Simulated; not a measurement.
# GdNi2 (Fd-3m): from the first guess to the electronic structure, part 3 of 4

Task: find the zero-pressure cell of GdNi2 (Fd-3m) and describe its electrons.

DFT PBE, scalar-relativistic, plane waves, PAW.

## Step 4: Stepping to 15.609 Å³/atom

Contents of input.yaml:

```yaml
crystal:
  lattice:
    - [0.0, 3.6043678356, 3.6043678356]
    - [3.6043678356, 0.0, 3.6043678356]
    - [3.6043678356, 3.6043678356, 0.0]
  atoms:
    - { symbol: Gd, position: [0.0, 0.0, 0.0], spin: 7.65 }
    - { symbol: Gd, position: [0.25, 0.25, 0.25], spin: 7.65 }
    - { symbol: Ni, position: [0.625, 0.625, 0.625], spin: 0.05 }
    - { symbol: Ni, position: [0.125, 0.625, 0.625], spin: 0.05 }
    - { symbol: Ni, position: [0.625, 0.125, 0.625], spin: 0.05 }
    - { symbol: Ni, position: [0.625, 0.625, 0.125], spin: 0.05 }
basis:
  ecutwfc: 420
  ecutrho_ratio: 4
kpoints:
  mp_grid: { grid: [10, 10, 10] }
hamiltonian:
  xc: pbe
scf:
  occupations: { method: gaussian, width: 0.05 }
output:
  forces: true
  stress: true
  eigenvalues: true
  populations: true
magnetization:
  spin_polarized: true
```

Launch:

```sh
> dft run input.yaml --threads 4 --pin off --max-ram 10240MiB --backend cpu --events-out ev --progress --plain --runs-dir out
```

Output:

```text
Warning: RAYON_NUM_THREADS=4 ignored (pool sized by the plan → 4); use --threads N
Gd: projections on atomic orbitals take those of the free atom [Kr 4d10] 4f7 5s2 5p6 5d1 6s2, of charge +0.00 (hamiltonian.pseudopotentials.projection_atoms); the dataset's partial waves leave at most 2.5e-4 of an orbital's norm unspanned inside its sphere
Engine: dft, x86_64-unknown-linux-gnu
Pseudopotentials: kind: paw
Pseudopotential: Gd, paw, valence charge 18, recommended cutoff 420 eV (normal), Gd.paw
Pseudopotential: Ni, paw, valence charge 18, recommended cutoff 420 eV (normal), Ni.paw
Functional definition: PBE
  parameter kappa = 0.804
  parameter beta = 0.06672455060314922
  exchange = pbe_x(kappa = kappa, mu = beta*pi^2/3)
  correlation = pbe_c(beta = beta)
Crystal: 6 atoms, lattice volume = 93.652 Å³
Basis set: ecut = 420 eV, 1837 PW (Γ), exchange–correlation on 72×72×72 points (8 copies of the dense FFT grid, shifted against one another)
Bands: 75, of which v1, the nominal top of the filled ones, is band 54 counted from 1 (53 counted from 0)
Symmetry: 48 space group operations
Space group: Fd-3m (ITA 227), of the structure as read, at distance tolerance 4.5e-5 Å
Magnetic group: BNS 227.128 (UNI 1630), of the structure as read, at distance tolerance 4.5e-5 Å
k-points: 47 of 1000
Non-local potential: Gd, projectors of the file, l = 0: 3, l = 1: 2, l = 2: 2, l = 3: 3
Non-local potential: Ni, projectors of the file, l = 0: 3, l = 1: 2, l = 2: 3, l = 3: 1
PAW form: soft (Blöchl's): semilocal exchange-correlation on the pseudo side does not see the compensation charge
PAW one-centre angular grid: Gd, 590 points (default); XC on 64 Gauss nodes
PAW one-centre angular grid: Ni, 590 points (default); XC on 64 Gauss nodes
Initial density: superposition of atomic densities (chi_scale 0.1, normalization cell, long waves kept (reshape's long-wave potential 0.00 eV rms))
Starting moments: Σ|m| = 15.5 μB on 6 of 6 sites
Initial wavefunctions: pseudopotential atomic-orbital guess
Functional: x = pbe(κ = 0.804, μ = 0.2195149727645171), c = pbe(β = 0.06672455060314922)
SCF iter   1: F=—  HF=-42029.577293 eV  |F-HF|=—  |Δ(HF+E_count)|=         —  Δρ=1.15e-1 (↑1.15e-1 ↓9.67e-2)  dr2=3.19e1  dr2_m=2.36e-1  M=13.879 μB ∫|m|=14.312 μB  β_m=0.30  ethr=3.10e-3  ⟨swp⟩=5.5  Hψ=22419  notcnv=0  defer=11
Mixer restart at iter 1: flushing history
preconditioner: auto → Kerker (q_TF=auto, 2.794 Å⁻¹)  [metal: Δε(μ)=0.003 eV  Ē_g=8.547 eV  σ=0.050 eV  W_gap=0.03  n_scr=26 (ndim 8)  ℏωp=32.6 eV  f_vac=0.000  D(μ)=8.75/eV (n_scr^D=112)]
spin=Collinear: Kerker preconditioning applied to the charge; magnetization (m = ρ↑ − ρ↓) channel mixes plain (no charge-response kernel on spin).
SCF iter   2: F=—  HF=-42020.616738 eV  |F-HF|=—  |Δ(HF+E_count)|=    8.96e0  Δρ=3.21e-2 (↑2.09e-2 ↓3.21e-2)  dr2=7.00e-1  dr2_m=1.39e-1  M=14.012 μB ∫|m|=14.102 μB  β_m=0.28  ethr=3.10e-3  ⟨swp⟩=3.0  Hψ=15210  notcnv=0  defer=723
SCF iter   3: F=—  HF=-42021.960835 eV  |F-HF|=—  |Δ(HF+E_count)|=    1.34e0  Δρ=2.29e-2 (↑1.20e-2 ↓2.29e-2)  dr2=2.74e-1  dr2_m=1.15e-1  M=14.005 μB ∫|m|=14.113 μB  β_m=0.64  ethr=6.48e-4  ⟨swp⟩=3.0  Hψ=14488  notcnv=0  defer=709
SCF iter   4: F=—  HF=-42025.360923 eV  |F-HF|=—  |Δ(HF+E_count)|=    3.40e0  Δρ=3.42e-2 (↑3.19e-2 ↓3.42e-2)  dr2=3.56e0  dr2_m=3.43e-2  M=14.064 μB ∫|m|=14.164 μB  β_m=0.39  ethr=2.53e-4  ⟨swp⟩=3.0  Hψ=14501  notcnv=0  defer=708  recentre
SCF iter   5: F=—  HF=-42024.914469 eV  |F-HF|=—  |Δ(HF+E_count)|=   4.46e-1  Δρ=1.14e-2 (↑6.58e-3 ↓1.14e-2)  dr2=7.82e-2  dr2_m=4.78e-2  M=14.006 μB ∫|m|=14.261 μB  β_m=0.89  ethr=2.53e-4  ⟨swp⟩=2.3  Hψ=11719  notcnv=0  defer=721
SCF iter   6: F=—  HF=-42025.808547 eV  |F-HF|=—  |Δ(HF+E_count)|=   8.94e-1  Δρ=9.61e-3 (↑7.16e-3 ↓9.61e-3)  dr2=1.59e-1  dr2_m=6.91e-3  M=14.061 μB ∫|m|=14.474 μB  β_m=0.76  ethr=7.25e-5  ⟨swp⟩=3.3  Hψ=15538  notcnv=0  defer=737
SCF iter   7: F=—  HF=-42025.821000 eV  |F-HF|=—  |Δ(HF+E_count)|=   1.25e-2  Δρ=2.61e-3 (↑2.61e-3 ↓1.04e-3)  dr2=7.49e-3  dr2_m=8.42e-4  M=14.060 μB ∫|m|=14.411 μB  β_m=0.73  ethr=7.25e-5  ⟨swp⟩=3.0  Hψ=13576  notcnv=0  defer=737
SCF iter   8: F=—  HF=-42025.821393 eV  |F-HF|=—  |Δ(HF+E_count)|=   3.93e-4  Δρ=1.63e-3 (↑1.63e-3 ↓8.00e-4)  dr2=6.30e-3  dr2_m=1.55e-4  M=14.058 μB ∫|m|=14.388 μB  β_m=0.87  ethr=6.94e-6  ⟨swp⟩=2.5  Hψ=11649  notcnv=0  defer=733
SCF iter   9: F=—  HF=-42025.821746 eV  |F-HF|=—  |Δ(HF+E_count)|=   3.53e-4  Δρ=9.12e-4 (↑9.12e-4 ↓6.08e-4)  dr2=2.24e-3  dr2_m=2.51e-5  M=14.056 μB ∫|m|=14.363 μB  β_m=0.93  ethr=5.83e-6  ⟨swp⟩=1.1  Hψ=7066  notcnv=0  defer=733
SCF iter  10: F=—  HF=-42025.821857 eV  |F-HF|=—  |Δ(HF+E_count)|=   1.11e-4  Δρ=1.17e-4 (↑1.17e-4 ↓1.05e-4)  dr2=4.96e-5  dr2_m=1.68e-6  M=14.055 μB ∫|m|=14.353 μB  β_m=0.97  ethr=2.08e-6  ⟨swp⟩=2.0  Hψ=8806  notcnv=0  defer=733
SCF iter  11: F=—  HF=-42025.821878 eV  |F-HF|=—  |Δ(HF+E_count)|=   2.10e-5  Δρ=2.25e-5 (↑2.08e-5 ↓2.25e-5)  dr2=1.52e-6  dr2_m=6.10e-8  M=14.055 μB ∫|m|=14.356 μB  β_m=0.98  ethr=4.60e-8  ⟨swp⟩=2.0  Hψ=11516  notcnv=0  defer=733
SCF iter  12: F=—  HF=-42025.821880 eV  |F-HF|=—  |Δ(HF+E_count)|=   1.40e-6  Δρ=3.85e-5 (↑3.85e-5 ↓3.38e-5)  dr2=4.11e-6  dr2_m=6.23e-9  M=14.056 μB ∫|m|=14.357 μB  β_m=0.98  ethr=1.41e-9  ⟨swp⟩=2.4  Hψ=11517  notcnv=0  defer=733
SCF iter  13: F=—  HF=-42025.821880 eV  |F-HF|=—  |Δ(HF+E_count)|=   4.66e-8  Δρ=1.29e-5 (↑1.29e-5 ↓1.20e-5)  dr2=5.08e-7  dr2_m=8.99e-10  M=14.056 μB ∫|m|=14.357 μB  β_m=0.99  ethr=1.41e-9  ⟨swp⟩=2.0  Hψ=8891  notcnv=0  defer=733
SCF iter  14: F=—  HF=-42025.821880 eV  |F-HF|=—  |Δ(HF+E_count)|=   1.79e-8  Δρ=5.22e-7 (↑5.22e-7 ↓4.76e-7)  dr2=1.76e-9  dr2_m=3.41e-12  M=14.056 μB ∫|m|=14.357 μB  β_m=0.97  ethr=4.70e-10  ⟨swp⟩=2.0  Hψ=9131  notcnv=0  defer=733
SCF iter  15: F=-42025.821880 eV  HF=-42025.821880 eV  |F-HF|=1.15e-9  |Δ(HF+E_count)|=  3.13e-10  Δρ=7.12e-7 (↑4.44e-7 ↓7.12e-7)  dr2=1.22e-9  dr2_m=2.14e-11  M=14.056 μB ∫|m|=14.357 μB  ethr=1.63e-12  ⟨swp⟩=8.1  Hψ=26863  notcnv=0
SCF 1 converged in 15 iterations: F = -42025.821880 eV  dr2 = 1.22e-9
SCF converged after 15 iterations
Magnetization: 14.0556 μB (61.0278 up, 46.9722 down)
Absolute magnetization: 14.3568 μB (∫|ρ↑−ρ↓|, with the PAW one-centre terms)
Spin contamination: 0.0956 ħ² per cell (⟨S²⟩ above its minimum at these occupations)
Per-site moments (μB) at R_I (Å): [(6.95879027087084, 1.2327908708270303), (6.958790270870837, 1.2327908708270303), (-0.03505561443319733, 1.0513275871079184), (-0.0350556144331985, 1.0513275871079184), (-0.03505561443319809, 1.0513275871079184), (-0.035055614433197387, 1.0513275871079184)]
Free energy (F): -42025.821880 eV
Harris-Foulkes:  -42025.821880 eV  (|F-HF|=1.15e-9)
Internal energy: -42025.818975 eV  (E = F + TS)
E sigma→0 (E₀):  -42025.820427 eV
Entropy (-TS):   -0.002904 eV (-0.484 meV/atom)
Fermi energy:    17.270354 eV
--- Per-component energies (eV) ---
  E_band       = -1057.768669
  E_kinetic    = 1945.379483
  E_local      = -18863.949650  (includes V_loc(G=0)·N_el)
  E_nonlocal   = 3122.244025
  E_hartree    = 8002.042873
  E_xc         = -808.844192
  E_vxc        = -947.409185  (∫ρ·V_xc dr)
  E_paw        = -19422.231475  (= ΣΔE_a)
  E_vpaw       = -2318.117055  (= ΣTr[D̂ρ^β])
  E_aug_tail   = 0.001895  (compensation charges beyond the density's cutoff)
  E_ewald      = -16000.461934
  E_smearing   = -0.002904  (= −TS)
  E_closure    = -0.000000  (closes the sum)
  Σ components = -42025.821880   (vs F -42025.821880, Δ=0.00e0)
--- Forces (eV/Å), atoms counted from 1 ---
  atom   1  Gd     0.00000000     0.00000000    -0.00000000
  atom   2  Gd     0.00000000    -0.00000000     0.00000000
  atom   3  Ni     0.00000000    -0.00000000     0.00000000
  atom   4  Ni     0.00000000     0.00000000    -0.00000000
  atom   5  Ni     0.00000000    -0.00000000     0.00000000
  atom   6  Ni     0.00000000    -0.00000000    -0.00000000
  max |Σ_I F_I| component: 4.63e-17 eV/Å
--- Stress (GPa, compression-positive) ---
       -0.001366       0.000000      -0.000000
       -0.000000      -0.001366       0.000000
       -0.000000       0.000000      -0.001366
  P = ⅓ Tr σ = -0.0014 GPa (-0.014 kbar)
--- Band table (eV; the first three rows and the last of 94) ---
  k-point 0 ↑: bands = ["-85.6922", "-85.6760", "-85.6760", "-85.6760", "-46.1770", "-46.1101", "-46.1101", "-46.1101", "-46.0898", "-46.0898", "-46.0413", "-46.0413", "-46.0413", "-46.0283", "-46.0283", "-46.0283", "-27.5289", "-27.2913", "-5.2753", "-5.2753", "-5.2753", "-4.6258", "-4.6258", "-4.6258", "9.9653", "12.9303", "12.9303", "12.9303", "12.9467", "13.0126", "13.0126", "13.0126", "13.1486", "13.1486", "13.1486", "13.1660", "13.1784", "13.1784", "13.1784", "13.7876", "13.9833", "13.9833", "13.9833", "14.8628", "14.8628", "14.9647", "14.9647", "14.9647", "15.8777", "15.8777", "16.2389", "16.2389", "16.2389", "16.2889", "16.2889", "16.2889", "16.3029", "16.3029", "17.1710", "17.1710", "17.1710", "17.2090", "17.2090", "17.2090", "17.9732", "18.7983", "18.7983", "18.7983", "23.0457", "23.0457", "24.2782", "24.5018", "24.5018", "24.5018", "26.9773"]
  k-point 1 ↑: bands = ["-85.6919", "-85.6763", "-85.6760", "-85.6760", "-46.1748", "-46.1095", "-46.1091", "-46.1091", "-46.0892", "-46.0892", "-46.0424", "-46.0424", "-46.0413", "-46.0312", "-46.0288", "-46.0288", "-27.5246", "-27.2957", "-5.2835", "-5.2835", "-5.2757", "-4.6283", "-4.6169", "-4.6169", "10.0843", "12.9321", "12.9321", "12.9344", "12.9502", "13.0112", "13.0192", "13.0192", "13.1365", "13.1365", "13.1423", "13.1606", "13.1789", "13.1799", "13.1799", "13.8073", "13.9626", "13.9626", "14.0137", "14.8809", "14.8809", "14.8951", "14.9427", "14.9427", "15.8290", "15.8290", "16.1793", "16.2140", "16.2140", "16.2873", "16.2909", "16.2909", "16.4272", "16.4272", "16.9440", "16.9440", "16.9879", "17.2090", "17.4856", "17.5136", "17.5136", "18.7706", "18.7706", "19.3447", "22.9650", "22.9650", "24.4123", "24.5462", "24.5462", "24.8815", "25.7930"]
  k-point 2 ↑: bands = ["-85.6911", "-85.6772", "-85.6760", "-85.6760", "-46.1688", "-46.1074", "-46.1066", "-46.1066", "-46.0874", "-46.0874", "-46.0458", "-46.0458", "-46.0413", "-46.0394", "-46.0297", "-46.0297", "-27.5123", "-27.3081", "-5.3038", "-5.3038", "-5.2793", "-4.6317", "-4.5944", "-4.5944", "10.4260", "12.9355", "12.9355", "12.9414", "12.9602", "13.0074", "13.0386", "13.0386", "13.1102", "13.1102", "13.1200", "13.1550", "13.1757", "13.1757", "13.1803", "13.8050", "13.9226", "13.9226", "14.1216", "14.7037", "14.9149", "14.9149", "14.9467", "14.9467", "15.7543", "15.7543", "15.9621", "16.0207", "16.0207", "16.2832", "16.2956", "16.2956", "16.4181", "16.5042", "16.5042", "17.1445", "17.1445", "17.1561", "17.2090", "17.7725", "17.7725", "18.7145", "18.7145", "20.0483", "22.7689", "22.7689", "24.1692", "24.7184", "24.7184", "24.7931", "25.6146"]
  k-point 46 ↓: bands = ["-85.7250", "-85.7250", "-85.7169", "-85.7169", "-46.1630", "-46.1630", "-46.1299", "-46.1299", "-46.1132", "-46.1132", "-46.1110", "-46.1110", "-46.0926", "-46.0926", "-46.0798", "-46.0798", "-24.3483", "-24.3483", "-3.3270", "-3.3270", "-2.7574", "-2.7574", "-2.1553", "-2.1553", "12.8126", "12.8126", "14.3267", "14.3267", "14.6202", "14.6202", "14.8235", "14.8235", "15.0326", "15.0326", "15.1867", "15.1867", "15.4414", "15.4414", "15.5280", "15.5280", "15.9334", "15.9334", "16.1224", "16.1224", "16.5038", "16.5038", "17.3135", "17.3135", "18.0594", "18.0594", "18.0953", "18.0953", "18.1524", "18.1524", "18.2394", "18.2394", "18.3614", "18.3614", "18.3752", "18.3752", "18.4033", "18.4033", "19.2000", "19.2000", "19.8423", "19.8423", "20.7879", "20.7879", "22.2056", "22.2056", "22.6475", "22.6475", "25.8704", "25.8704", "27.1250"]
--- Löwdin populations: 6 sites ---
  site symbol       q [e]    m [muB]
     0     Gd     18.2564     7.1141
     1     Gd     18.2564     7.1141
     2     Ni     17.6769    -0.0419
     3     Ni     17.6769    -0.0419
     4     Ni     17.6769    -0.0419
     5     Ni     17.6769    -0.0419
  spilling = 0.007218 (of n_electrons = 108.000000)
```

Wall time 27 s (4 threads of Intel Xeon Platinum 8259CL at 2.50GHz (Skylake/Cascade Lake), shared host); peak memory 0.9 GiB.

Result: volume 15.609 Å³/atom, pressure 0.00 GPa, metallic, moments in the atoms' spheres Gd 6.96 μB.

## Step 5: Pressure against volume so far

```
step  level      mesh  relaxed  volume (Å³/atom)  pressure (GPa)
   2    PBE  10×10×10  nothing            15.206            3.18
   3    PBE  10×10×10  nothing            15.528            0.60
   4    PBE  10×10×10  nothing            15.609            0.00
```

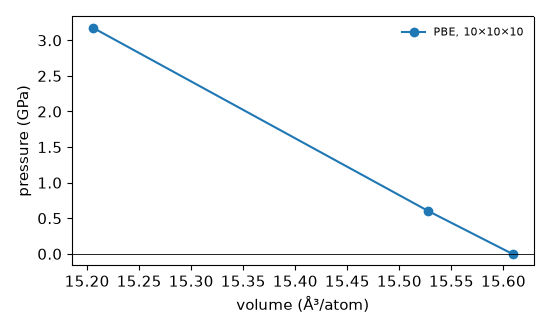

Pressure against volume, run by run.

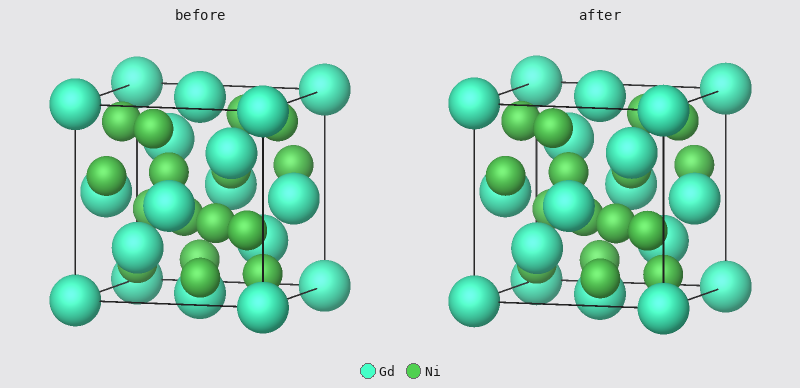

The structure before (left) and after (right), at one scale. Drawn in the start's conventional cell.

How the cell compares, before and after:

| cell as typed | before | after | change |
| --- | --- | --- | --- |
| a (Å) | 5.053 | 5.097 | +0.9 % |
| b (Å) | 5.053 | 5.097 | +0.9 % |
| c (Å) | 5.053 | 5.097 | +0.9 % |
| volume (Å³/atom) | 15.206 | 15.609 | +2.7 % |
| shortest distance (Å) | 2.527 | 2.549 | +0.9 % |
| space group | Fd-3m | Fd-3m | same |

(Continued in part 4 of 4.)
